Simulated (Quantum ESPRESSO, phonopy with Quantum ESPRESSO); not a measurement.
# TlCl (Pm-3m): a volume series of phonon spectra, part 7 of 8

Aim: how the vibrations of TlCl shift with volume, and the expansion that follows.

Quantum ESPRESSO 7.5; DFT PBE+D3(BJ), scalar-relativistic, plane waves, GBRV ultrasoft pseudopotentials.

So far. Step 15 (Self-consistent run, V/V0 0.985): The run ends at a pressure of 0.30 GPa. Step 17 (Born charges and dielectric tensor): The Born charges sum to zero within 0.070 e; the rest is removed before use. Acoustic frequencies in this log differ from zero by the error of the sum rule, which ph.x does not impose.

The database entry behind the starting cell differs from later determinations by our own check (0.1 to 0.3 % short, probably kX units), so it need not match the best structure at ambient conditions.

### 18. A displaced supercell

One atom (for the harmonic constants) or a pair of atoms (for the cubic ones) is moved by a few hundredths of an ångström; the forces on all atoms give a column of force constants. The threshold is tight because the forces are small.

System of this step: TlCl. It takes space group P4mm (No. 99, tetragonal). Conventional cell: a = 7.558 Å, b = 7.558 Å, c = 7.558 Å, α = 90.00°, β = 90.00°, γ = 90.00°. Nearest to Tl lie 8 Cl at 3.26 to 3.28 Å. Nearest to Tl lie 8 Cl at 3.27 Å. Tl has 8 Cl at 3.27 Å nearest. Nearest to Tl lie 8 Cl at 3.27 Å. Farther neighbours and most contacts between anions are not listed.

File disp-00001.in:

```
&CONTROL
  calculation = 'scf'
  prefix      = 'x'
  outdir      = './tmp'
  pseudo_dir  = './pseudo'
  tprnfor     = .true.
  disk_io     = 'none'
/
&SYSTEM
  ibrav           = 0
  nat             = 16
  ntyp            = 2
  ecutwfc         = 40.0
  ecutrho         = 240.0
  occupations     = 'fixed'
  nbnd            = 82
  vdw_corr        = 'grimme-d3'
  dftd3_version   = 4
  dftd3_threebody = .false.
/
&ELECTRONS
  conv_thr         = 1.0d-11
  mixing_beta      = 0.7
  electron_maxstep = 100
/
ATOMIC_SPECIES
 Tl    204.3800  Tl.upf
 Cl     35.4500  Cl.upf
CELL_PARAMETERS angstrom
     7.557918183    0.000000000    0.000000000
     0.000000000    7.557918183    0.000000000
     0.000000000    0.000000000    7.557918183
ATOMIC_POSITIONS crystal
 Tl     0.002646231   0.000000000   0.000000000
 Tl     0.500000000   0.000000000   0.000000000
 Tl     0.000000000   0.500000000   0.000000000
 Tl     0.500000000   0.500000000   0.000000000
 Tl     0.000000000   0.000000000   0.500000000
 Tl     0.500000000   0.000000000   0.500000000
 Tl     0.000000000   0.500000000   0.500000000
 Tl     0.500000000   0.500000000   0.500000000
 Cl     0.250000000   0.250000000   0.250000000
 Cl     0.750000000   0.250000000   0.250000000
 Cl     0.250000000   0.750000000   0.250000000
 Cl     0.750000000   0.750000000   0.250000000
 Cl     0.250000000   0.250000000   0.750000000
 Cl     0.750000000   0.250000000   0.750000000
 Cl     0.250000000   0.750000000   0.750000000
 Cl     0.750000000   0.750000000   0.750000000
K_POINTS automatic
 3 3 3 0 0 0
```

Command:

```console
OMP_NUM_THREADS=1 mpirun -n 4 pw.x -nk 4 -in disp-00001.in > disp-00001.out
```

What it wrote:

```text
[banner, memory and clock lines left out]
Program PWSCF v.7.5

     Message from routine setup:
     using ibrav=0 with symmetry is DISCOURAGED, use correct ibrav instead

     G-vector sticks info

     bravais-lattice index     =            0
     lattice parameter (alat)  =      14.2824  a.u.
     unit-cell volume          =    2913.4204 (a.u.)^3
     number of atoms/cell      =           16
     number of atomic types    =            2
     number of electrons       =       160.00
[...]
atom    1 type  1   force =    -0.00108199    0.00000000    0.00000000
     atom    2 type  1   force =     0.00087467    0.00000000    0.00000000
     atom    3 type  1   force =    -0.00026146    0.00000000    0.00000000
[...]
atom   15 type  2   force =     0.00004588   -0.00007400   -0.00007400
     atom   16 type  2   force =     0.00003873    0.00006758    0.00006758

     Total force =     0.001519     Total SCF correction =     0.000002
     Message from routine punch:
     Nothing written, as per user request (disk_io='none')
[key lines of the parts left out:]
!    total energy              =   -1427.48356627 Ry
convergence has been achieved in  16 iterations
```

Elapsed: 6.3 min, on 4 MPI ranks of AMD EPYC (Zen 3), shared host.

### 19. Phonons, V/V0 0.985

This step: DFT PBE+D3(BJ), scalar-relativistic, plane waves, GBRV ultrasoft pseudopotentials (phonopy with Quantum ESPRESSO 4.10.0 / 7.5).

Run time: 6.6 min. Hardware: 8 threads; 33 min of CPU time.

Phonopy, LO-TO term from ph.x's tensors. The phonon branches at the labelled points (cm⁻¹):

```csv
point,branch 1,branch 2,branch 3,branch 4,branch 5,branch 6
Γ,0,0,0,64,64,163
X,19,19,74,97,97,172
M,10,45,45,80,103,103
Γ,0,0,0,64,64,163
R,49,49,49,144,144,144
X,19,19,74,97,97,172
jump to R,49,49,49,144,144,144
M,10,45,45,80,103,103
```

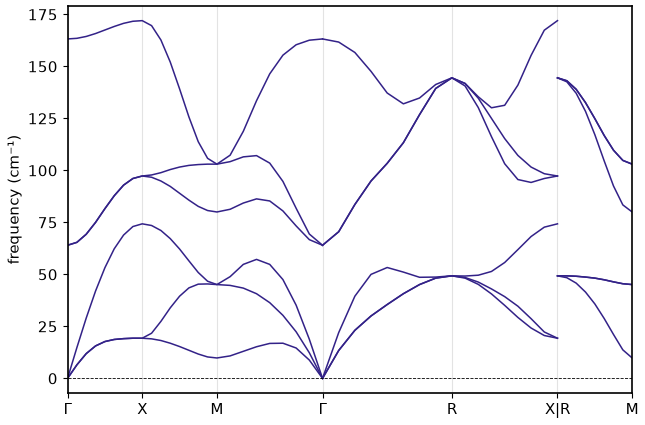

Phonon branches along the path.

No mode is imaginary beyond numerical noise along the path. The highest zone-centre mode (no LO–TO term) moved by +8.9 % for a volume change of -1.5 %.

The time given is that of the 2 pw.x runs on displaced cells behind this step.

### 20. Ground state at this cell, V/V0 1.03

A tight ground state at this cell gives the energy of this member; its pressure is the stress at this cutoff, which can carry an offset from the finite basis.

This step: DFT PBE+D3(BJ), scalar-relativistic, plane waves, GBRV ultrasoft pseudopotentials (Quantum ESPRESSO 7.5).

System of this step: TlCl. It takes space group Pm-3m (No. 221, cubic). Conventional cell: a = 3.836 Å, b = 3.836 Å, c = 3.836 Å, α = 90.00°, β = 90.00°, γ = 90.00°. Nearest to Tl lie 8 Cl at 3.32 Å. Cl has 8 Tl at 3.32 Å nearest. Farther neighbours and most contacts between anions are not listed.

File scf.in:

```
&CONTROL
  calculation = 'scf'
  prefix      = 'x'
  outdir      = './tmp'
  pseudo_dir  = './pseudo'
  tprnfor     = .true.
  tstress     = .true.
/
&SYSTEM
  ibrav           = 0
  nat             = 2
  ntyp            = 2
  ecutwfc         = 40.0
  ecutrho         = 240.0
  occupations     = 'fixed'
  nbnd            = 12
  vdw_corr        = 'grimme-d3'
  dftd3_version   = 4
  dftd3_threebody = .false.
/
&ELECTRONS
  conv_thr         = 1.0d-12
  mixing_beta      = 0.7
  electron_maxstep = 100
/
ATOMIC_SPECIES
 Tl    204.3800  Tl.upf
 Cl     35.4500  Cl.upf
CELL_PARAMETERS angstrom
     3.835651919    0.000000000    0.000000000
     0.000000000    3.835651919    0.000000000
     0.000000000    0.000000000    3.835651919
ATOMIC_POSITIONS crystal
 Tl     0.000000000   0.000000000   0.000000000
 Cl     0.500000000   0.500000000   0.500000000
K_POINTS automatic
 8 8 8 0 0 0
```

Command:

```console
OMP_NUM_THREADS=1 mpirun -n 8 pw.x -nk 8 -in scf.in > scf.out
```

What it wrote:

```text
[banner, memory and clock lines left out]
Program PWSCF v.7.5

     Message from routine setup:
     using ibrav=0 with symmetry is DISCOURAGED, use correct ibrav instead

     G-vector sticks info

     bravais-lattice index     =            0
     lattice parameter (alat)  =       7.2483  a.u.
     unit-cell volume          =     380.8151 (a.u.)^3
     number of atoms/cell      =            2
     number of atomic types    =            2
     number of electrons       =        20.00
[...]
Total force =     0.000000     Total SCF correction =     0.000000

     Computing stress (Cartesian axis) and pressure

     negative rho (up, down):  6.772E-02 0.000E+00
          total   stress  (Ry/bohr**3)                   (kbar)     P=       -3.50
  -0.00002382   0.00000000   0.00000000           -3.50        0.00        0.00
   0.00000000  -0.00002382   0.00000000            0.00       -3.50        0.00
   0.00000000   0.00000000  -0.00002382            0.00        0.00       -3.50

     XML data file, charge density, pseudopotentials, collected wavefunctions
[key lines of the parts left out:]
!    total energy              =    -178.43619855 Ry
convergence has been achieved in  19 iterations
```

The job ended after 24 s (8 MPI ranks; 2.4 min of CPU time).

The run ends at a pressure of -0.35 GPa.

### 21. Ph1.030 field d3hess

File d3hess.in:

```
&INPUT
  prefix = 'x'
  outdir = './tmp'
  step   = 0.001
/
```

Command:

```console
d3hess.x -in d3hess.in > d3hess.out
```

What it wrote:

```text
[banner, memory and clock lines left out]
Program d3hess v.7.5

     ./tmp/x.save/

     IMPORTANT: XC functional enforced from input :
     Exchange-correlation= PBE
                           (   1   4   3   4   0   0   0)
     Any further DFT definition will be discarded
     Please, verify this is what you really want

     G-vector sticks info

     Check: negative core charge=   -0.000006

     negative rho (up, down):  6.772E-02 0.000E+00

     Differentiation step:           0.001000000000
     DFT-D3 version:    4
     DFT-D3 threebody: F
[...]
|H(unit cell)| =   3.3342966553752685E-006
[...]
|H(unit cell)| =   3.3342966553737383E-006
     Displacement step:    2   3  -1

 |G(force)| =   8.5317491622583595E-003  supercell gradient
 |G(force)| =   1.6903800964516026E-006  supercell gradient for atoms in the unit cell
 |G(force)| =   1.6903800964516026E-006  unit cell gradient
     Displacement step:    2   3   1

 |G(force)| =   8.5069270376905131E-003  supercell gradient
 |G(force)| =   1.6577352987310692E-006  supercell gradient for atoms in the unit cell
 |G(force)| =   1.6577352987310692E-006  unit cell gradient
 |H(unit cell)| =   3.3342966553739716E-006

     Writing Hessian on file: ./tmp/x.hess
```

Elapsed: 5.3 s, on 1 thread.

### 22. Born charges and dielectric tensor

In a polar crystal the Born charges and ε∞ give the long-range dipole term that a finite supercell misses. They are those of this k-mesh and were not tested on a denser one; where the gap is small they converge slowly, and the LO modes with them.

File ph.in:

```
phonons
&INPUTPH
  prefix = 'x'
  outdir = './tmp'
  fildyn = 'x.dyn'
  tr2_ph = 1.0d-18
  epsil  = .true.
/
0.000000000 0.000000000 0.000000000
```

scf.in is that of step 20.

Command:

```console
OMP_NUM_THREADS=1 mpirun -n 8 ph.x -nk 8 -in ph.in > ph.out
```

What it wrote:

```text
[banner, memory and clock lines left out]
Program PHONON v.7.5

     ./tmp/x.save/

     IMPORTANT: XC functional enforced from input :
     Exchange-correlation= PBE
                           (   1   4   3   4   0   0   0)
     Any further DFT definition will be discarded
     Please, verify this is what you really want

     G-vector sticks info

     Check: negative core charge=   -0.000006

     negative rho (up, down):  6.772E-02 0.000E+00
     Reading collected, re-writing distributed wavefunctions in ./tmp/

     Number and degeneracy of irreps per q-point
[...]
freq (    1) =      -0.404630 [THz] =     -13.496991 [cm-1]
     freq (    2) =      -0.404630 [THz] =     -13.496991 [cm-1]
     freq (    3) =      -0.404630 [THz] =     -13.496991 [cm-1]
     freq (    4) =       1.718062 [THz] =      57.308385 [cm-1]
     freq (    5) =       1.718062 [THz] =      57.308385 [cm-1]
     freq (    6) =       1.718062 [THz] =      57.308385 [cm-1]
 **************************************************************************

     Mode symmetry, O_h (m-3m)  point group:

     freq (   1-   3) =        -13.5  [cm-1]   --> T_1u G_15  G_4- I
     freq (   4-   6) =         57.3  [cm-1]   --> T_1u G_15  G_4- I
```

The job ended after 2.4 min (8 MPI ranks).

ε∞:

```
5.32 0.00 0.00
0.00 5.32 0.00
0.00 0.00 5.32
```

The Born charges sum to zero within 0.069 e; the rest is removed before use. Acoustic frequencies in this log differ from zero by the error of the sum rule, which ph.x does not impose.

### 23. A displaced supercell

One atom (for the harmonic constants) or a pair of atoms (for the cubic ones) is moved by a few hundredths of an ångström; the forces on all atoms give a column of force constants. The threshold is tight because the forces are small.

System of this step: TlCl. The structure is tetragonal, space group P4mm (No. 99). The conventional cell has a = 7.671 Å, b = 7.671 Å, c = 7.671 Å, α = 90.00°, β = 90.00°, γ = 90.00°. Nearest to Tl lie 8 Cl at 3.31 to 3.33 Å. Nearest to Tl lie 8 Cl at 3.32 Å. Tl has 8 Cl at 3.32 Å nearest. Tl has 8 Cl at 3.32 Å nearest. Farther neighbours and most contacts between anions are not listed.

Changes to disp-00001.in since step 18:

```diff
@@ -29,7 +29,7 @@
 CELL_PARAMETERS angstrom
-     7.557918183    0.000000000    0.000000000
-     0.000000000    7.557918183    0.000000000
-     0.000000000    0.000000000    7.557918183
+     7.671303839    0.000000000    0.000000000
+     0.000000000    7.671303839    0.000000000
+     0.000000000    0.000000000    7.671303839
 ATOMIC_POSITIONS crystal
- Tl     0.002646231   0.000000000   0.000000000
+ Tl     0.002607119   0.000000000   0.000000000
  Tl     0.500000000   0.000000000   0.000000000
```

Command:

```console
OMP_NUM_THREADS=1 mpirun -n 4 pw.x -nk 4 -in disp-00001.in > disp-00001.out
```

What it wrote:

```text
[banner, memory and clock lines left out]
Program PWSCF v.7.5

     Message from routine setup:
     using ibrav=0 with symmetry is DISCOURAGED, use correct ibrav instead

     G-vector sticks info

     bravais-lattice index     =            0
     lattice parameter (alat)  =      14.4967  a.u.
     unit-cell volume          =    3046.5208 (a.u.)^3
     number of atoms/cell      =           16
     number of atomic types    =            2
     number of electrons       =       160.00
[...]
atom    1 type  1   force =    -0.00099381    0.00000000    0.00000000
     atom    2 type  1   force =     0.00090824    0.00000000    0.00000000
     atom    3 type  1   force =    -0.00025522    0.00000000    0.00000000
[...]
atom   15 type  2   force =     0.00003047   -0.00004594   -0.00004594
     atom   16 type  2   force =     0.00002762    0.00005093    0.00005093

     Total force =     0.001455     Total SCF correction =     0.000002
     Message from routine punch:
     Nothing written, as per user request (disk_io='none')
[key lines of the parts left out:]
!    total energy              =   -1427.48926838 Ry
convergence has been achieved in  17 iterations
```

Wall time 4.5 min (4 MPI ranks).

### 24. Lattice dynamics at this volume, V/V0 1.03

This step: DFT PBE+D3(BJ), scalar-relativistic, plane waves, GBRV ultrasoft pseudopotentials (phonopy with Quantum ESPRESSO 4.10.0 / 7.5).

The job ended after 4.6 min (8 threads).

Phonopy, LO-TO term from ph.x's tensors. Phonon branches along the path, in cm⁻¹:

```csv
point,branch 1,branch 2,branch 3,branch 4,branch 5,branch 6
Γ,0,0,0,54,54,157
X,12,12,73,87,87,117
M,-11,47,47,69,95,95
Γ,0,0,0,54,54,157
R,49,49,49,135,135,135
X,12,12,73,87,87,117
jump to R,49,49,49,135,135,135
M,-11,47,47,69,95,95
```

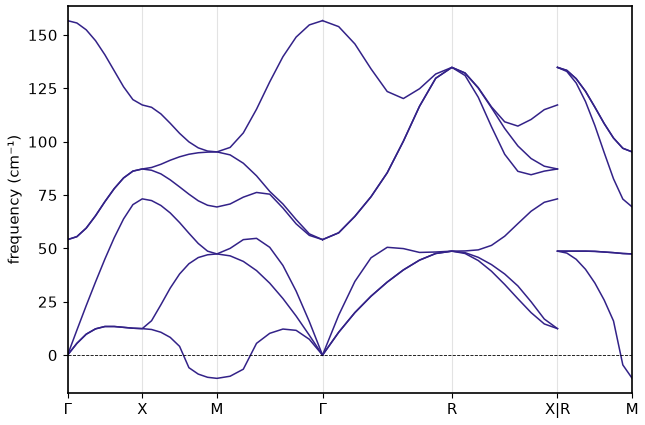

Phonon branches along the path.

The lowest frequency on the path is -10.9 cm⁻¹, so the cell is unstable here and gives no valid free energy. The highest zone-centre mode (no LO–TO term) moved by -8.0 % for a volume change of +3.0 %.

The time given is that of the 2 pw.x runs on displaced cells behind this step.

### 25. Ground state at this cell, V/V0 0.97

A tight ground state at this cell gives the energy of this member; its pressure is the stress at this cutoff, which can carry an offset from the finite basis.

This step: DFT PBE+D3(BJ), scalar-relativistic, plane waves, GBRV ultrasoft pseudopotentials (Quantum ESPRESSO 7.5).

System of this step: TlCl. It takes space group Pm-3m (No. 221, cubic). The conventional cell has a = 3.760 Å, b = 3.760 Å, c = 3.760 Å, α = 90.00°, β = 90.00°, γ = 90.00°. Nearest to Tl lie 8 Cl at 3.26 Å. Nearest to Cl lie 8 Tl at 3.26 Å. Farther neighbours and most contacts between anions are not listed.

Changes to scf.in since step 22:

```diff
@@ -29,5 +29,5 @@
 CELL_PARAMETERS angstrom
-     3.835651919    0.000000000    0.000000000
-     0.000000000    3.835651919    0.000000000
-     0.000000000    0.000000000    3.835651919
+     3.759678352    0.000000000    0.000000000
+     0.000000000    3.759678352    0.000000000
+     0.000000000    0.000000000    3.759678352
 ATOMIC_POSITIONS crystal
```

Command:

```console
OMP_NUM_THREADS=1 mpirun -n 8 pw.x -nk 8 -in scf.in > scf.out
```

What it wrote:

```text
[banner, memory and clock lines left out]
Program PWSCF v.7.5

     Message from routine setup:
     using ibrav=0 with symmetry is DISCOURAGED, use correct ibrav instead

     G-vector sticks info

     bravais-lattice index     =            0
     lattice parameter (alat)  =       7.1048  a.u.
     unit-cell volume          =     358.6317 (a.u.)^3
     number of atoms/cell      =            2
     number of atomic types    =            2
     number of electrons       =        20.00
[...]
Total force =     0.000000     Total SCF correction =     0.000000

     Computing stress (Cartesian axis) and pressure

     negative rho (up, down):  6.734E-02 0.000E+00
          total   stress  (Ry/bohr**3)                   (kbar)     P=        7.81
   0.00005309   0.00000000   0.00000000            7.81        0.00        0.00
   0.00000000   0.00005309   0.00000000            0.00        7.81        0.00
   0.00000000   0.00000000   0.00005309            0.00        0.00        7.81

     XML data file, charge density, pseudopotentials, collected wavefunctions
[key lines of the parts left out:]
!    total energy              =    -178.43495667 Ry
convergence has been achieved in  11 iterations
```

It took 10 s on 8 MPI ranks; 74 s of CPU time.

The run ends at a pressure of 0.78 GPa.

### 26. Ph0.970 field d3hess

d3hess.in is that of step 21.

Command:

```console
d3hess.x -in d3hess.in > d3hess.out
```

What it wrote:

```text
[banner, memory and clock lines left out]
Program d3hess v.7.5

     ./tmp/x.save/

     IMPORTANT: XC functional enforced from input :
     Exchange-correlation= PBE
                           (   1   4   3   4   0   0   0)
     Any further DFT definition will be discarded
     Please, verify this is what you really want

     G-vector sticks info

     Check: negative core charge=   -0.000006

     negative rho (up, down):  6.734E-02 0.000E+00

     Differentiation step:           0.001000000000
     DFT-D3 version:    4
     DFT-D3 threebody: F
[...]
|H(unit cell)| =   3.1666901661173452E-007
[...]
|H(unit cell)| =   3.1666901660254898E-007
     Displacement step:    2   3  -1

 |G(force)| =   6.5547025790156982E-003  supercell gradient
 |G(force)| =   1.7992995322881199E-007  supercell gradient for atoms in the unit cell
 |G(force)| =   1.7992995322881199E-007  unit cell gradient
     Displacement step:    2   3   1

 |G(force)| =   6.5553167659592486E-003  supercell gradient
 |G(force)| =   1.5112044238763087E-007  supercell gradient for atoms in the unit cell
 |G(force)| =   1.5112044238763087E-007  unit cell gradient
 |H(unit cell)| =   3.1666901660514185E-007

     Writing Hessian on file: ./tmp/x.hess
```

Run time: 5.2 s. Hardware: 1 thread.

### 27. Born charges and dielectric tensor

In a polar crystal the Born charges and ε∞ give the long-range dipole term that a finite supercell misses. They are those of this k-mesh and were not tested on a denser one; where the gap is small they converge slowly, and the LO modes with them.

ph.in is that of step 22.

scf.in is that of step 25.

Command:

```console
OMP_NUM_THREADS=1 mpirun -n 8 ph.x -nk 8 -in ph.in > ph.out
```

What it wrote:

```text
[banner, memory and clock lines left out]
Program PHONON v.7.5

     ./tmp/x.save/

     IMPORTANT: XC functional enforced from input :
     Exchange-correlation= PBE
                           (   1   4   3   4   0   0   0)
     Any further DFT definition will be discarded
     Please, verify this is what you really want

     G-vector sticks info

     Check: negative core charge=   -0.000006

     negative rho (up, down):  6.734E-02 0.000E+00
     Reading collected, re-writing distributed wavefunctions in ./tmp/

     Number and degeneracy of irreps per q-point
[...]
freq (    1) =      -0.306248 [THz] =     -10.215333 [cm-1]
     freq (    2) =      -0.306248 [THz] =     -10.215333 [cm-1]
     freq (    3) =      -0.306248 [THz] =     -10.215333 [cm-1]
     freq (    4) =       2.117208 [THz] =      70.622469 [cm-1]
     freq (    5) =       2.117208 [THz] =      70.622469 [cm-1]
     freq (    6) =       2.117208 [THz] =      70.622469 [cm-1]
 **************************************************************************

     Mode symmetry, O_h (m-3m)  point group:

     freq (   1-   3) =        -10.2  [cm-1]   --> T_1u G_15  G_4- I
     freq (   4-   6) =         70.6  [cm-1]   --> T_1u G_15  G_4- I
```

Wall time 2.6 min (8 MPI ranks).

ε∞:

```
5.70 0.00 0.00
0.00 5.70 0.00
0.00 0.00 5.70
```

The Born charges sum to zero within 0.070 e; the rest is removed before use. Acoustic frequencies in this log differ from zero by the error of the sum rule, which ph.x does not impose.

(Part 7 of 8 ends here.)

[Logs are printed without paths, hosts, clocks, repeated set-up lines and the standing remarks that a program may print on its own settings, such as how far it seeks lower states.]

[Hosts, paths, dates, database ids (printed as entryN), source tags and the programs' standing remarks are cut or masked in the printed files.]

[A step with changed settings may run another functional than the one named; its input shows which.]

[Of the runs on displaced cells, only some may be shown.]
